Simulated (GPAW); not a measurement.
# Energy-loss spectra of AlN at finite momentum

What would EELS show for AlN at finite q?

Method: DFT, LDA, plane-wave PAW (GPAW data sets), scalar-relativistic, RPA, finite momentum transfer, in GPAW 26.7.0.

## 1. The structure

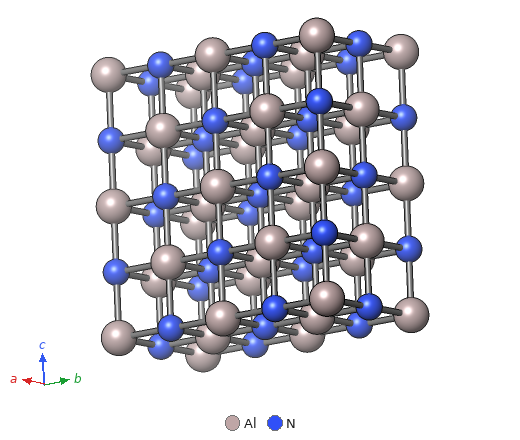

Start, viewed from a free direction; aluminium light grey, nitrogen blue. 1×2×2 cells are drawn. This picture shows the conventional cell, with its axes. Some periodic images of atoms are drawn too.

## 2. Ground state

First the ground state: is it a metal or has it a gap?

This step: DFT, LDA, plane-wave PAW (GPAW data sets), scalar-relativistic, ground state (GPAW 26.7.0).

The input, gs.py:

```python
from ase import Atoms
from ase.dft.bandgap import bandgap
from gpaw import GPAW, PW, FermiDirac

atoms = Atoms(['Al', 'N'],
              cell=[[0.000000000000, 1.978000000000, 1.978000000000],
                    [1.978000000000, 0.000000000000, 1.978000000000],
                    [1.978000000000, 1.978000000000, 0.000000000000]],
              scaled_positions=[[0.000000000000, 0.000000000000, 0.000000000000],
                                [0.500000000000, 0.500000000000, 0.500000000000]],
              pbc=[True, True, True])
atoms.calc = GPAW(mode=PW(400), xc='LDA', kpts={'size': (10, 10, 10), 'gamma': True},
                  occupations=FermiDirac(0.05), maxiter=150, txt='gs.txt')
print('energy (eV)', atoms.get_potential_energy())
print('Fermi level (eV)', atoms.calc.get_fermi_level())
print('valence electrons', atoms.calc.get_number_of_electrons())
print('gap (eV)', bandgap(atoms.calc, output=None)[0])
print('direct gap (eV)', bandgap(atoms.calc, direct=True, output=None)[0])
atoms.calc.write('gs.gpw')
```

On the command line:

```
> OMP_NUM_THREADS=1 python gs.py
```

Numbers of over 12 decimals in the logs are rounded to 6 here.

Log:

```text
__  _  _
 | _ |_)|_||  |
 |__||  | ||/\| - 26.7.0

Versions:
  Python: 3.12.14
  ASE:    3.29.0
  Numpy:  2.5.5
  Scipy:  1.18.1
  Libxc:  7.0.0

Input parameters:
  mode=PW(ecut=400.0),
  kpts=MonkhorstPack(size=(10, 10, 10), gamma=True),
  maxiter=150,
  occupations=Occupations(name='fermi-dirac', width=0.05, fixmagmom=False),
  xc=XC(name='LDA')

Diagonalizing LCAO Hamiltonian
Converting LCAO to pw mode

[...]
|          6 |        30.420 |     0.000 |
|          7 |        30.420 |     0.000 |

Gap: 4.903 eV
Transition (v -> c):
  (s=0, k=0, n=3, [0.00, 0.00, 0.00]) -> (s=0, k=41, n=4, [0.50, 0.50, 0.00])
Direct/indirect transitions are different
Direct gap: 6.283 eV
Transition at: (s=0, k=0, n=3, [0.00, 0.00, 0.00])

--- standard output ---
energy (eV) -14.162776
Fermi level (eV) 12.098095
valence electrons 8.0
gap (eV) 4.902510
direct gap (eV) 6.283445
[key lines of the parts left out:]
Converged in 8 steps
Free energy:     -14.162776
dipole moment: (-6.744142, -6.744142, -6.744142)  # |e|*Ang
```

It took 3.1 s on 1 thread of Arm Neoverse V2, shared host; peak memory 0.12 GiB.

Numbers from this step:

| Item | Value |
| --- | --- |
| energy | -14.16 eV |
| Fermi energy | 12.10 eV |
| gap on the k-mesh | 4.903 eV |
| direct gap on the mesh | 6.283 eV |
| electrons | 8 |

There is a gap, 4.90 eV on this mesh (points off the mesh can give less).

## 3. Bands for the response

At the fixed density, many empty bands are solved on the mesh of the response, since the spectrum sums over them.

This step: DFT, LDA, plane-wave PAW (GPAW data sets), scalar-relativistic, bands at fixed density (GPAW 26.7.0).

The input, nscf.py:

```python
from ase.dft.bandgap import bandgap
from gpaw import GPAW, FermiDirac

calc = GPAW('gs.gpw').fixed_density(kpts={'size': (16, 16, 16), 'gamma': True}, nbands=21, convergence={'bands': 15},
                                    occupations=FermiDirac(0.001), txt='nscf.txt')
print('gap (eV)', bandgap(calc, output=None)[0])
print('direct gap (eV)', bandgap(calc, direct=True, output=None)[0])
print('top band over the Fermi level (eV)', min(calc.get_eigenvalues(kpt=k)[14] for k in range(len(calc.get_ibz_k_points()))) - calc.get_fermi_level())
calc.write('full.gpw', mode='all')
```

On the command line:

```
> OMP_NUM_THREADS=1 python nscf.py
```

Log:

```text
Diagonalizing LCAO Hamiltonian
Converting LCAO to pw mode
convergence criteria:
- Maximum integral of absolute [eigenst]ate change: 4e-08 eV^2 / valence electron
maximum number of iterations: 150

SCF iterations
|iter     |      energy | eigst |  dens |
|iter:   1||             | +2.86 |       |
|iter:   2||             | +0.96 |       |
|iter:   3||             | -1.61 |       |
|iter:   4||             | -3.63 |       |
|iter:   5||             | -5.96 |       |
|iter:   6||             | -7.37 |       |
|iter:   7||             | -8.40c|       |
SCF steps: 7
  __  _  _
 | _ |_)|_||  |
 |__||  | ||/\| - 26.7.0

Versions:
  Python: 3.12.14
  ASE:    3.29.0
  Numpy:  2.5.5
  Scipy:  1.18.1
  Libxc:  7.0.0

Input parameters:
  mode=PW(ecut=400.0),
  convergence={'bands': 15},
  gpts=array([14, 14, 14]),
  kpts=MonkhorstPack(size=(16, 16, 16), gamma=True),
  maxiter=150,
  nbands=21,
  occupations=Occupations(name='fermi-dirac', width=0.001, fixmagmom=False),
  parallel={},
  xc=XC(name='LDA')

--- standard output ---
gap (eV) 4.902510
direct gap (eV) 6.283445
top band over the Fermi level (eV) 29.308900
```

The job ended after 12 s (1 thread; peak memory 0.14 GiB).

## 4. Loss at finite momentum

The inverse dielectric function at finite momentum is what electrons and inelastic X-rays measure.

This step: DFT, LDA, plane-wave PAW (GPAW data sets), scalar-relativistic, RPA, finite momentum transfer (GPAW 26.7.0).

The input, eels.py:

```python
import numpy as np
from gpaw.response.df import DielectricFunction

df = DielectricFunction('full.gpw', frequencies={'type': 'nonlinear', 'domega0': 0.03, 'omega2': 8},
                        ecut=80,
                        eta=0.2,
                        nbands=15,
                        txt='df.txt')
for i, q_c in enumerate([[0.0625000000, 0.0000000000, 0.0000000000], [0.1250000000, 0.0000000000, 0.0000000000], [0.1875000000, 0.0000000000, 0.0000000000], [0.3750000000, 0.0000000000, 0.0000000000], [0.5000000000, 0.0000000000, 0.0000000000]]):
    df.get_eels_spectrum(xc='RPA', q_c=np.array(q_c), filename=f'eels_{i}.csv')
```

On the command line:

```
> OMP_NUM_THREADS=1 python eels.py
```

Log:

```text
Using integrator: PointIntegrator
NonLinearFrequencyDescriptor(from 0.000 to 55.235 eV, 478 points)
Nonperiodic BCs:  [False False False]
Using integrator: PointIntegrator
NonLinearFrequencyDescriptor(from 0.000 to 55.235 eV, 478 points)
Nonperiodic BCs:  [False False False]

Calculating chi0 body with:
    Ground state adapter containing:
    Number of spins: 1
    Number of kpoints: 4096
    Number of irreducible kpoints: 145
    Number of completely occupied states: 4
    Number of partially occupied states: 4

    Linear response parametrization:
    q_c: [0.0625, 0.0, 0.0]
    Number of frequency points: 478
    Planewave cutoff: 80.0
    Number of bands: 15
    Number of planewaves: 24
    Broadening (eta): 0.2

Integrating chi0 body.

Symmetries of q_c:
    Direct symmetries (Uq -> q): 6
    Indirect symmetries (TUq -> q): 0
In total 6 allowed symmetries.

816 groups of equivalent kpoints. 80.078125% reduction.

Integral kind: spectral function
```

Wall time 16 s (1 thread); peak memory 0.2 GiB.

This step gave:

```
centre of weight of the strongest loss peak in the window : 26.24 eV
```

The loss function −Im 1/ε(q,E) has structure finer than the step of the table below, so its rows give means over 2.5 eV, whole bins alone (the curve runs from 0 to 29.3 eV). Peaks (eV: height): q = 0.17 Å⁻¹ 25.94: 4.07; q = 0.34 Å⁻¹ 26.27: 3.77; q = 0.52 Å⁻¹ 27.12: 3.37; q = 1.03 Å⁻¹ 26.77: 1.92; q = 1.38 Å⁻¹ 26.27: 1.49.

The momentum lies along (-0.58, 0.58, 0.58); shown as far as the bands summed reach, 29 eV. Loss function −Im 1/ε(q,E) against energy loss; means over each step:

```
energy loss (eV)  q = 0.17 Å⁻¹  q = 0.34 Å⁻¹  q = 0.52 Å⁻¹  q = 1.03 Å⁻¹  q = 1.38 Å⁻¹
             2.5       0.00164       0.00155       0.00144       0.00106        8.7e-4
             5.0       0.00410       0.00376       0.00342       0.00256       0.00215
             7.5        0.0239        0.0200        0.0170        0.0121        0.0101
            10.0         0.107        0.0969        0.0777        0.0325        0.0229
            12.5         0.201         0.184         0.157        0.0692        0.0471
            15.0         0.239         0.234         0.226         0.149         0.132
            17.5         0.332         0.324         0.314         0.317         0.281
            20.0         0.516         0.507         0.497         0.455         0.436
            22.5         0.965         0.944         0.930         0.797         0.606
            25.0          3.03          2.79          2.45          1.53          1.10
            27.5          2.94          2.93          2.83          1.78          1.19
```

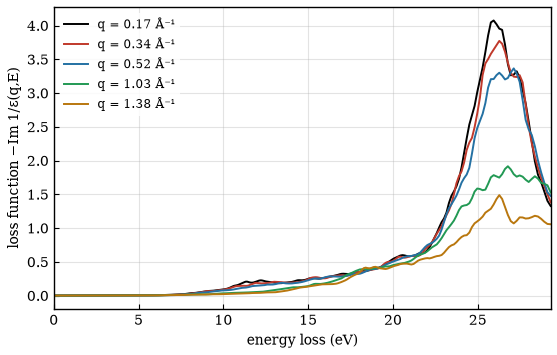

Loss function −Im 1/ε(q,E), plotted against energy loss.

## 5. Results

```yaml
centre_of_weight_of_the_strongest_loss_peak_in_the_window: 26.2 eV
```

**Reading.** At q = 0.17 Å⁻¹ the loss function has distinct maxima near 25.9 eV. Heights and fine structure depend on the k-mesh and the broadening typed. The window ends at 29 eV, and stronger loss can lie above it. Excitons are missing, and the LDA gap sets the onset of loss too low as a rule.

[Machine, clock and banner lines and Python warnings are left out of the logs.]

[Logs are printed without paths, hosts, clocks, repeated set-up lines and the standing remarks that a program may print on its own settings, such as how far it seeks lower states.]

[Hosts, paths, dates, database ids (printed as entryN), source tags and the programs' standing remarks are cut or masked in the printed files.]
